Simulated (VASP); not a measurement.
# GaN: zone-centre modes as displacements

GaN, hexagonal, space group P6₃mc (No. 186). The arrows show how the atoms move in one of the vibrations at the zone centre; half a period later all arrows turn round. Modes computed with PBEsol+D3(BJ) in VASP, at the computed lattice constants.

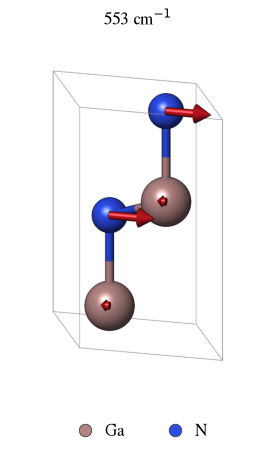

The mode at 553 cm⁻¹ is twofold, so the motion can also point elsewhere; in it N has 83 % of the kinetic energy.

The run (VASP, finite displacements, PBEsol+D3(BJ), GaN, 4 atoms, k-mesh 12×12×6, cutoff 520 eV) took 2.1 min on 8 MPI ranks of Intel Xeon Platinum 8488C (Sapphire Rapids), shared host.
